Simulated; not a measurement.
## H (Cmce, 4 atoms in the cell): from the cell to its phonons

Wanted: phonon frequencies of H (Cmce, 4 atoms in the cell) and what follows from them.

Calculated with an electronic-structure code; DFT PBEsol, scalar-relativistic, plane waves, PAW.

## (1) The structure

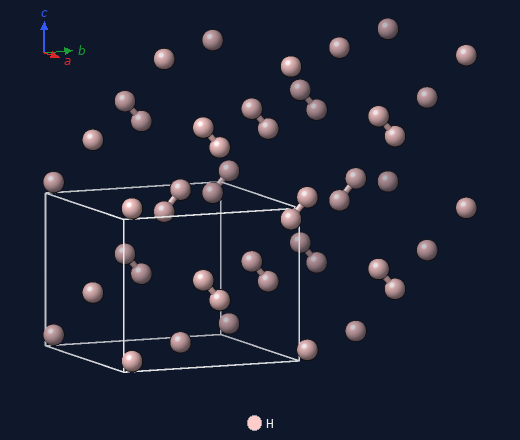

The starting structure, seen slightly off an axis (hydrogen pink). 1×2×2 cells are drawn. This picture shows the conventional cell, with its axes. Bonds to atoms that aren't drawn are left out. Some periodic images of atoms are drawn too.

## (2) Relaxation

The cell and atoms are relaxed, since residual forces and stress would shift the frequencies.

input.yaml

```yaml
crystal:
  lattice:
    - [2.6234813799, -2.5669048168, 0.0]
    - [2.6234813799, 2.5669048168, 0.0]
    - [0.0, 0.0, 4.141818]
  atoms:
    - { symbol: H, position: [0.95329563, 0.04670437, 0.06850889] }
    - { symbol: H, position: [0.45329563, 0.54670437, 0.43149111] }
    - { symbol: H, position: [0.54670437, 0.45329563, 0.56850889] }
    - { symbol: H, position: [0.04670437, 0.95329563, 0.93149111] }
kpoints:
  mp_grid: { grid: [6, 6, 6] }
hamiltonian:
  xc: pbesol
scf:
  occupations: { method: gaussian, width: 0.02 }
output:
  forces: true
  stress: true
  eigenvalues: true
  write_density: true
  write_potential: true
  elf: true
  volumetric_format: npy
relax:
  adjacent_minimum: "off"
  f_tol: 0.005
  max_steps: 80
  cell: { stress_tol: 0.05 }
```

Launch:

```
dft run input.yaml --threads 4 --pin off --max-ram 7168MiB --backend cpu --events-out ev --progress --plain --runs-dir out
```

Numbers of over 12 decimals in the logs are rounded to 6 here.

The program printed:

```text
Engine: dft, aarch64-unknown-linux-gnu
Pseudopotentials: kind: paw
Pseudopotential: H, paw, valence charge 1, recommended cutoff 420 eV (normal), H.paw
Functional definition: PBEsol
  exchange = pbesol_x
  correlation = pbesol_c
Crystal: 4 atoms, lattice volume = 55.784 Å³
Basis set: ecut = 420 eV, 1089 PW (Γ), exchange–correlation on 50×50×60 points (8 copies of the dense FFT grid, shifted against one another)
Bands: 6, of which v1, the nominal top of the filled ones, is band 2 counted from 1 (1 counted from 0)
Symmetry: 8 space group operations
Space group: Cmce (ITA 64), of the structure as read, at distance tolerance 3.8e-5 Å
k-points: 52 of 216
Non-local potential: H, projectors of the file, l = 0: 2, l = 1: 1
PAW form: soft (Blöchl's): semilocal exchange-correlation on the pseudo side does not see the compensation charge
PAW one-centre angular grid: H, 110 points (default); XC on 64 Gauss nodes
Initial density: superposition of atomic densities (neutral atoms: chi_scale 0, normalization atom), corrected by the library's trained network
Initial wavefunctions: pseudopotential atomic-orbital guess
Functional: x = pbesol(κ = 0.804, μ = 0.123457), c = pbesol(β = 0.046)
SCF iter   1: F=—  HF=-62.459245 eV  |F-HF|=—  |Δ(HF+E_count)|=         —  Δρ=3.56e-3  dr2=4.78e-3  ethr=1.77e-3  ⟨swp⟩=3.7  Hψ=2482  notcnv=0
preconditioner: auto → none  [insulator: Δε(μ)=9.065 eV  Ē_g=12.771 eV  σ=0.020 eV  W_gap=1.00  n_scr=6 (ndim 8)  ℏωp=9.9 eV  f_vac=0.020  D(μ)=0.00/eV (n_scr^D=0)  ε∞_Penn≈1.6]
SCF iter   2: F=—  HF=-62.458594 eV  |F-HF|=—  |Δ(HF+E_count)|=   6.51e-4  Δρ=1.24e-3  dr2=5.47e-4  ethr=1.20e-4  ⟨swp⟩=1.8  Hψ=799  notcnv=0
SCF iter   3: F=—  HF=-62.458737 eV  |F-HF|=—  |Δ(HF+E_count)|=   1.42e-4  Δρ=7.66e-5  dr2=1.16e-6  ethr=1.37e-5  ⟨swp⟩=3.0  Hψ=621  notcnv=0
SCF iter   4: F=—  HF=-62.458747 eV  |F-HF|=—  |Δ(HF+E_count)|=   1.01e-5  Δρ=9.46e-6  dr2=1.79e-8  ethr=2.91e-8  ⟨swp⟩=2.0  Hψ=416  notcnv=0
iter 5 did not close the SCF: its close was put off for the readings that it lacked (scf_convergence_deferred on its scf_iter line)
SCF iter   5: F=-62.458747 eV  HF=-62.458747 eV  |F-HF|=1.02e-9  |Δ(HF+E_count)|=   4.28e-8  Δρ=7.27e-7  dr2=1.08e-10  ethr=4.48e-10  ⟨swp⟩=2.4  Hψ=407  notcnv=0
SCF iter   6: F=-62.458747 eV  HF=-62.458747 eV  |F-HF|=5.68e-14  |Δ(HF+E_count)|=   1.04e-9  Δρ=5.13e-8  dr2=1.12e-12  ethr=2.70e-12  ⟨swp⟩=3.0  Hψ=1093  notcnv=0
SCF 1 converged in 6 iterations: F = -62.458747 eV  dr2 = 1.12e-12
  greatest PAW one-centre occupation: 0.371 electrons in one spin orbital (limit 2), on the H atom at site 3 (counted from 0), in its partial waves of l = 0
relax step   1: F+E_penalty+E_count = -62.45874681 eV  Δ(F+E_penalty+E_count) = +0.000e0 eV  max|allowed force component| = 4.377e-1 eV/Å  Δτ_max = 0.0000 Å  P = +0.819 GPa  Ω = 55.784 Å³  (6 SCF iters, accepted)
Crystal: 4 atoms, lattice volume = 55.805 Å³
Initial density: handed on by an earlier stage of this run
Initial wavefunctions: those handed on with the density
iter 1 solved again at ethr=4.22e-5 eV; its pass at ethr=3.10e-3 eV (dr2=1.69e-3 eV) is discarded
SCF iter   1: F=—  HF=-62.468537 eV  |F-HF|=—  |Δ(HF+E_count)|=         —  Δρ=2.41e-3  dr2=1.76e-3  ethr=4.22e-5  ⟨swp⟩=1.0  Hψ=3118  notcnv=0
preconditioner: auto → none  [insulator: Δε(μ)=8.943 eV  Ē_g=12.671 eV  σ=0.020 eV  W_gap=1.00  n_scr=6 (ndim 8)  ℏωp=9.9 eV  f_vac=0.016  D(μ)=0.00/eV (n_scr^D=0)  ε∞_Penn≈1.6]
SCF iter   2: F=—  HF=-62.468002 eV  |F-HF|=—  |Δ(HF+E_count)|=   5.35e-4  Δρ=9.64e-4  dr2=2.49e-4  ethr=4.22e-5  ⟨swp⟩=1.0  Hψ=312  notcnv=0
SCF iter   3: F=—  HF=-62.467950 eV  |F-HF|=—  |Δ(HF+E_count)|=   5.13e-5  Δρ=6.76e-5  dr2=1.97e-6  ethr=6.21e-6  ⟨swp⟩=2.1  Hψ=415  notcnv=0
SCF iter   4: F=—  HF=-62.467951 eV  |F-HF|=—  |Δ(HF+E_count)|=   6.43e-7  Δρ=3.72e-5  dr2=4.79e-7  ethr=1.00e-8  ⟨swp⟩=8.3  Hψ=1958  notcnv=0
SCF iter   5: F=-62.467951 eV  HF=-62.467951 eV  |F-HF|=1.33e-8  |Δ(HF+E_count)|=   1.72e-7  Δρ=8.89e-6  dr2=2.71e-8  ethr=1.00e-8  ⟨swp⟩=6.7  Hψ=1122  notcnv=0
SCF 2 converged in 5 iterations: F = -62.467951 eV  dr2 = 2.71e-8
  greatest PAW one-centre occupation: 0.365 electrons in one spin orbital (limit 2), on the H atom at site 3 (counted from 0), in its partial waves of l = 0
relax step   2: F+E_penalty+E_count = -62.46795094 eV  Δ(F+E_penalty+E_count) = -9.204e-3 eV  max|allowed force component| = 3.198e-2 eV/Å  Δτ_max = 0.0076 Å  P = +0.061 GPa  Ω = 55.805 Å³  energy of the carried Pulay correction = -1.956e-5 eV  (5 SCF iters, dr2 threshold 4.00e-7 eV, accepted)
Crystal: 4 atoms, lattice volume = 55.812 Å³
iter 1 solved again at ethr=3.17e-7 eV; its pass at ethr=3.10e-3 eV (dr2=1.27e-5 eV) is discarded
SCF iter   1: F=—  HF=-62.468026 eV  |F-HF|=—  |Δ(HF+E_count)|=         —  Δρ=2.10e-4  dr2=1.35e-5  ethr=3.17e-7  ⟨swp⟩=2.0  Hψ=3093  notcnv=0
preconditioner: auto → none  [insulator: Δε(μ)=8.972 eV  Ē_g=12.694 eV  σ=0.020 eV  W_gap=1.00  n_scr=6 (ndim 8)  ℏωp=9.9 eV  f_vac=0.015  D(μ)=0.00/eV (n_scr^D=0)  ε∞_Penn≈1.6]
SCF iter   2: F=—  HF=-62.468021 eV  |F-HF|=—  |Δ(HF+E_count)|=   5.35e-6  Δρ=8.27e-5  dr2=1.82e-6  ethr=3.17e-7  ⟨swp⟩=1.3  Hψ=334  notcnv=0
SCF iter   3: F=-62.468021 eV  HF=-62.468021 eV  |F-HF|=1.30e-8  |Δ(HF+E_count)|=   2.63e-7  Δρ=6.98e-6  dr2=9.60e-9  ethr=1.60e-9  ⟨swp⟩=5.0  Hψ=1294  notcnv=0
SCF 3 converged in 3 iterations: F = -62.468021 eV  dr2 = 9.60e-9
  greatest PAW one-centre occupation: 0.364 electrons in one spin orbital (limit 2), on the H atom at site 2 (counted from 0), in its partial waves of l = 0
relax step   3: F+E_penalty+E_count = -62.46802088 eV  Δ(F+E_penalty+E_count) = -6.994e-5 eV  max|allowed force component| = 1.017e-3 eV/Å  Δτ_max = 0.0006 Å  P = +0.002 GPa  Ω = 55.812 Å³  energy of the carried Pulay correction = -2.577e-5 eV  (3 SCF iters, dr2 threshold 6.39e-8 eV, accepted)
[... from here on, the SCF cycles and remarks between the steps are left out ...]
relax step   4: F+E_penalty+E_count = -62.46804844 eV  Δ(F+E_penalty+E_count) = -2.756e-5 eV  max|allowed force component| = 6.756e-3 eV/Å  Δτ_max = 0.0003 Å  P = -0.013 GPa  Ω = 55.813 Å³  energy of the carried Pulay correction = -2.695e-5 eV  (4 SCF iters, accepted)
relax step   5: F+E_penalty+E_count = -62.46816922 eV  Δ(F+E_penalty+E_count) = -1.208e-4 eV  max|allowed force component| = 2.570e-2 eV/Å  Δτ_max = 0.0020 Å  P = -0.050 GPa  Ω = 55.806 Å³  energy of the carried Pulay correction = -2.058e-5 eV  (4 SCF iters, dr2 threshold 7.62e-9 eV, accepted)
relax step   6: F+E_penalty+E_count = -62.46829177 eV  Δ(F+E_penalty+E_count) = -1.226e-4 eV  max|allowed force component| = 2.578e-2 eV/Å  Δτ_max = 0.0030 Å  P = -0.050 GPa  Ω = 55.781 Å³  energy of the carried Pulay correction = +2.708e-6 eV  (3 SCF iters, dr2 threshold 4.13e-8 eV, accepted)
relax step   7: F+E_penalty+E_count = -62.46839010 eV  Δ(F+E_penalty+E_count) = -9.833e-5 eV  max|allowed force component| = 8.901e-3 eV/Å  Δτ_max = 0.0039 Å  P = -0.018 GPa  Ω = 55.739 Å³  energy of the carried Pulay correction = +4.125e-5 eV  (4 SCF iters, dr2 threshold 4.15e-8 eV, accepted)
relax step   8: F+E_penalty+E_count = -62.46841038 eV  Δ(F+E_penalty+E_count) = -2.028e-5 eV  max|allowed force component| = 1.126e-3 eV/Å  Δτ_max = 0.0012 Å  P = -0.003 GPa  Ω = 55.725 Å³  energy of the carried Pulay correction = +5.333e-5 eV  (3 SCF iters, dr2 threshold 4.95e-9 eV, accepted)
relax step   9: F+E_penalty+E_count = -62.46843096 eV  Δ(F+E_penalty+E_count) = -2.058e-5 eV  max|allowed force component| = 3.721e-3 eV/Å  Δτ_max = 0.0018 Å  P = +0.006 GPa  Ω = 55.711 Å³  energy of the carried Pulay correction = +6.616e-5 eV  (4 SCF iters, accepted)
relax step  10: F+E_penalty+E_count = -62.46848410 eV  Δ(F+E_penalty+E_count) = -5.314e-5 eV  max|allowed force component| = 5.675e-3 eV/Å  Δτ_max = 0.0065 Å  P = +0.010 GPa  Ω = 55.669 Å³  energy of the carried Pulay correction = +1.048e-4 eV  (5 SCF iters, accepted)
relax step  11: F+E_penalty+E_count = -62.46853836 eV  Δ(F+E_penalty+E_count) = -5.426e-5 eV  max|allowed force component| = 6.394e-4 eV/Å  Δτ_max = 0.0072 Å  P = +0.000 GPa  Ω = 55.617 Å³  energy of the carried Pulay correction = +1.524e-4 eV  (5 SCF iters, accepted)
Initial wavefunctions: pseudopotential atomic-orbital guess (no wavefunctions were taken with the density)
iter 1 solved again at ethr=7.61e-8 eV; its pass at ethr=3.10e-3 eV (dr2=3.05e-6 eV) is discarded
SCF iter   1: F=—  HF=-62.467314 eV  |F-HF|=—  |Δ(HF+E_count)|=         —  Δρ=1.84e-4  dr2=7.44e-7  ethr=7.61e-8  ⟨swp⟩=2.0  Hψ=3361  notcnv=0
preconditioner: auto → none  [insulator: Δε(μ)=8.985 eV  Ē_g=12.711 eV  σ=0.020 eV  W_gap=1.00  n_scr=6 (ndim 8)  ℏωp=10.0 eV  f_vac=0.021  D(μ)=0.00/eV (n_scr^D=0)  ε∞_Penn≈1.6]
SCF iter   2: F=—  HF=-62.468270 eV  |F-HF|=—  |Δ(HF+E_count)|=   9.56e-4  Δρ=9.21e-5  dr2=1.84e-7  ethr=1.86e-8  ⟨swp⟩=2.0  Hψ=609  notcnv=0
SCF iter   3: F=—  HF=-62.468621 eV  |F-HF|=—  |Δ(HF+E_count)|=   3.50e-4  Δρ=8.98e-6  dr2=2.53e-9  ethr=4.60e-9  ⟨swp⟩=2.0  Hψ=428  notcnv=0
SCF iter   4: F=—  HF=-62.468624 eV  |F-HF|=—  |Δ(HF+E_count)|=   2.96e-6  Δρ=8.06e-7  dr2=2.38e-10  ethr=6.33e-11  ⟨swp⟩=2.0  Hψ=416  notcnv=0
SCF iter   5: F=-62.468624 eV  HF=-62.468624 eV  |F-HF|=8.60e-13  |Δ(HF+E_count)|=   1.41e-9  Δρ=1.06e-7  dr2=5.04e-12  ethr=1.00e-12  ⟨swp⟩=5.0  Hψ=884  notcnv=0
SCF 12 converged in 5 iterations: F = -62.468624 eV  dr2 = 5.04e-12
relax step  12: F+E_penalty+E_count = -62.46862381 eV  Δ(F+E_penalty+E_count) = -8.545e-5 eV  max|allowed force component| = 7.644e-4 eV/Å  Δτ_max = 0.0000 Å  P = -0.001 GPa  Ω = 55.617 Å³  stress off target by 3.11e-2 GPa  SCF on the basis re-selected at this cell (its energy is not comparable with the rows above)  (5 SCF iters)
basis re-selected at this cell: Δ(F+E_penalty+E_count) = -8.545e-5 eV, ΔP = -0.002 GPa vs the last step (what re-selecting the basis moved, of the pressure what is left beyond the Pulay correction that the steps carried, after the strain that the cell walked since its last selection, with what the two solves' SCF thresholds leave and, on support functions, any second-order correction that the steps lacked; it is no m [...]
SCF converged after 5 iterations
Free energy (F): -62.468624 eV
Harris-Foulkes:  -62.468624 eV  (|F-HF|=8.60e-13)
Internal energy: -62.468624 eV  (E = F + TS)
E sigma→0 (E₀):  -62.468624 eV
Fermi energy:    -3.650325 eV
--- Per-component energies (eV) ---
  E_band       = -35.350534
  E_kinetic    = 52.562333
  E_local      = -91.739051  (includes V_loc(G=0)·N_el)
  E_nonlocal   = 6.515535
  E_hartree    = 21.947369
  E_xc         = -33.919955
  E_vxc        = -43.941908  (∫ρ·V_xc dr)
  E_paw        = -2.089162  (= ΣΔE_a)
  E_vpaw       = -2.637367  (= ΣTr[D̂ρ^β])
  E_aug_tail   = -0.004830  (compensation charges beyond the density's cutoff)
  E_ewald      = -15.740861
  E_smearing   = -0.000000  (= −TS)
  E_closure    = -0.000000  (closes the sum)
  Σ components = -62.468624   (vs F -62.468624, Δ=0.00e0)
--- Forces (eV/Å), atoms counted from 1 ---
  atom   1  H      0.00000000     0.00020755     0.00076437
  atom   2  H      0.00000000     0.00020755    -0.00076437
  atom   3  H     -0.00000000    -0.00020755     0.00076437
  atom   4  H     -0.00000000    -0.00020755    -0.00076437
  max |Σ_I F_I| component: 2.71e-20 eV/Å
--- Stress (GPa, compression-positive) ---
        0.000697      -0.000000       0.000000
       -0.000000      -0.031132       0.000000
        0.000000       0.000000       0.026670
  P = ⅓ Tr σ = -0.0013 GPa (-0.013 kbar)
--- Band table (eV; the first three rows and the last of 52) ---
  k-point 0: bands = ["-10.0016", "-8.1416", "2.7567", "4.4673", "4.7291", "7.0873"]
  k-point 1: bands = ["-9.8852", "-8.2699", "2.4284", "3.7519", "5.3089", "7.4963"]
  k-point 2: bands = ["-9.5590", "-8.6216", "2.0996", "2.8797", "6.1033", "8.1553"]
  k-point 51: bands = ["-8.5357", "-8.5357", "2.6883", "2.6883", "4.0516", "4.0516"]
--- Relaxed structure (11 steps of the walk, 11 accepted, 1 SCFs on fresh bases) ---
  F+E_penalty+E_count = -62.46862381 eV   max|allowed force component| = 7.644e-4 eV/Å   (the final SCF, on the basis selected at the relaxed cell)
  cell:  # Å, volume = 55.6170 Å³
    - [2.641675, -2.483104, -4.440605593373615e-18]
    - [2.641675, 2.483104, -4.4406055933735855e-18]
    - [-7.01060061582618e-18, 0, 4.239386]
  atoms:
    - { symbol: H, position: [0.948345, 0.051655, 0.066041] }
    - { symbol: H, position: [0.448345, 0.551655, 0.433959] }
    - { symbol: H, position: [0.551655, 0.448345, 0.566041] }
    - { symbol: H, position: [0.051655, 0.948345, 0.933959] }
```

Elapsed: 3.3 s, on 4 threads of Arm Neoverse V2, shared host; peak memory 0.29 GiB; 12 s of CPU time.

The steps of the relaxation:

| step | energy less that of the first step (eV) | largest force component (eV/Å) | pressure (GPa) | volume (Å³) |
| --- | --- | --- | --- | --- |
| 1 | 0.0000 | 0.4377 | 0.82 | 55.78 |
| 2 | -0.0092 | 0.0320 | 0.06 | 55.81 |
| 3 | -0.0093 | 0.0010 | 0.00 | 55.81 |
| 4 | -0.0093 | 0.0068 | -0.01 | 55.81 |
| 5 | -0.0094 | 0.0257 | -0.05 | 55.81 |
| 6 | -0.0095 | 0.0258 | -0.05 | 55.78 |
| 7 | -0.0096 | 0.0089 | -0.02 | 55.74 |
| 8 | -0.0097 | 0.0011 | 0.00 | 55.73 |
| 9 | -0.0097 | 0.0037 | 0.01 | 55.71 |
| 10 | -0.0097 | 0.0057 | 0.01 | 55.67 |
| 11 | -0.0098 | 0.0006 | 0.00 | 55.62 |
| 12* | -0.0099 | 0.0008 | 0.00 | 55.62 |

Relaxation steps marked * repeat the geometry before them on a plane-wave basis chosen anew for their cell, so energy and pressure can jump there.

Forces are held to the 8 operations that the run works with; a distortion that breaks them can't arise in this run.

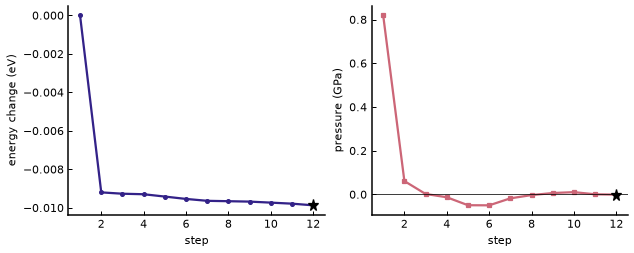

Energy and pressure along the relaxation. Stars mark steps on a basis chosen anew.

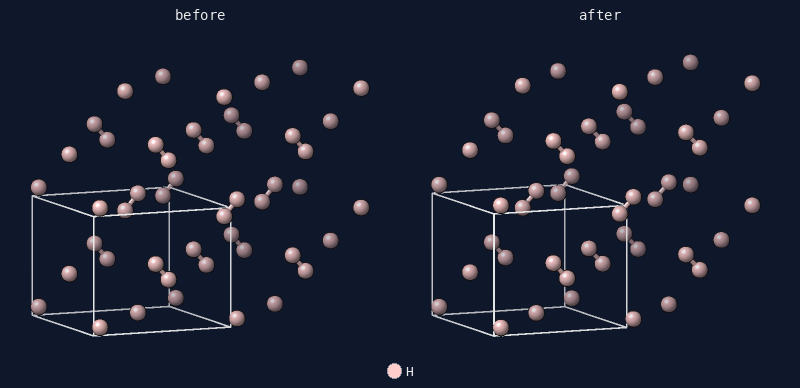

The structure before and after the relaxation, drawn at the same scale. Bonds to atoms that aren't drawn are left out.

| conventional cell, symmetrised | before | after | change |
| --- | --- | --- | --- |
| a (Å) | 5.247 | 5.283 | +0.7 % |
| b (Å) | 5.134 | 4.966 | -3.3 % |
| c (Å) | 4.142 | 4.239 | +2.4 % |
| volume (Å³/atom) | 13.95 | 13.90 | -0.3 % |

The atoms that moved most (Å, as changes of fractional coordinates times the final cell):

| atom | dx | dy | dz | length |
| --- | --- | --- | --- | --- |
| H4 | 0.000 | -0.025 | 0.010 | 0.027 |
| H1 | 0.000 | 0.025 | -0.010 | 0.027 |
| H3 | 0.000 | -0.025 | -0.010 | 0.027 |
| H2 | 0.000 | 0.025 | 0.010 | 0.027 |

Final coordinates:

```cif
data_structure
_symmetry_space_group_name_H-M 'P 1'
_symmetry_Int_Tables_number 1
_cell_length_a 3.6255
_cell_length_b 3.6255
_cell_length_c 4.2394
_cell_angle_alpha 90.000
_cell_angle_beta 90.000
_cell_angle_gamma 86.455
_cell_volume 55.62
loop_
_atom_site_label
_atom_site_type_symbol
_atom_site_fract_x
_atom_site_fract_y
_atom_site_fract_z
_atom_site_occupancy
H1 H 0.94835 0.05165 0.06604 1
H2 H 0.44835 0.55165 0.43396 1
H3 H 0.55165 0.44835 0.56604 1
H4 H 0.05165 0.94835 0.93396 1
```

This step gave:

```yaml
pressure: -0.001255 GPa
gap_on_the_k_mesh: 8.983 eV
volume_per_atom: 13.90 Å³
direct_gap_on_mesh: 9.617 eV
```

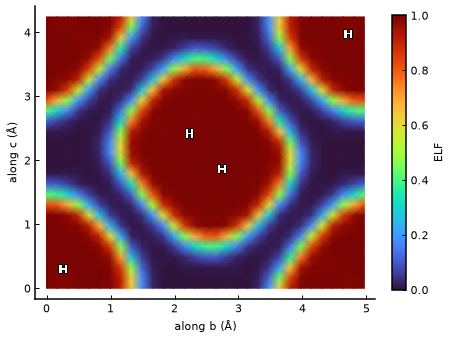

ELF in the bc plane of the conventional cell at fractional x = 0.000, with atoms of H within 0.2 Å of it. It is the smooth field of the valence electrons, not physical close to the nuclei.

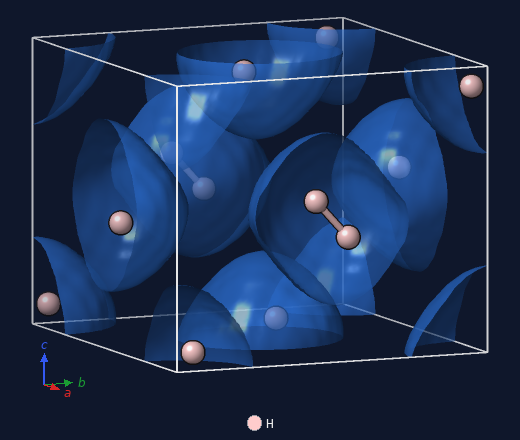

Surface of ELF = 0.85. Bonds to atoms that aren't drawn are left out.

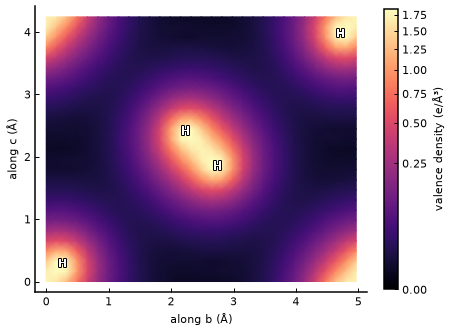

Valence density in the bc plane of the conventional cell at fractional x = 0.000, with atoms of H within 0.2 Å of it. It is the smooth field of the valence electrons, not physical close to the nuclei. The colour scale is stretched toward low values.

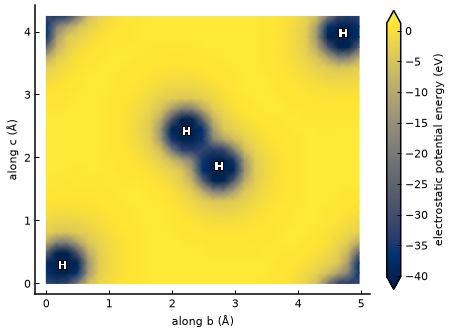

Electrostatic potential energy in the bc plane of the conventional cell at fractional x = 0.000, with atoms of H within 0.2 Å of it. With pseudopotentials it is smooth inside the atoms' cores, unlike the true potential.

In this step the volume went from 13.95 to 13.90 Å³/atom.

(Continued in part 2 of 3.)

[Logs are printed without paths, hosts, clocks, repeated set-up lines and the standing remarks that a program may print on its own settings, such as how far it seeks lower states.]

[Hosts, paths, dates, database ids (printed as entryN), source tags and the programs' standing remarks are cut or masked in the printed files.]
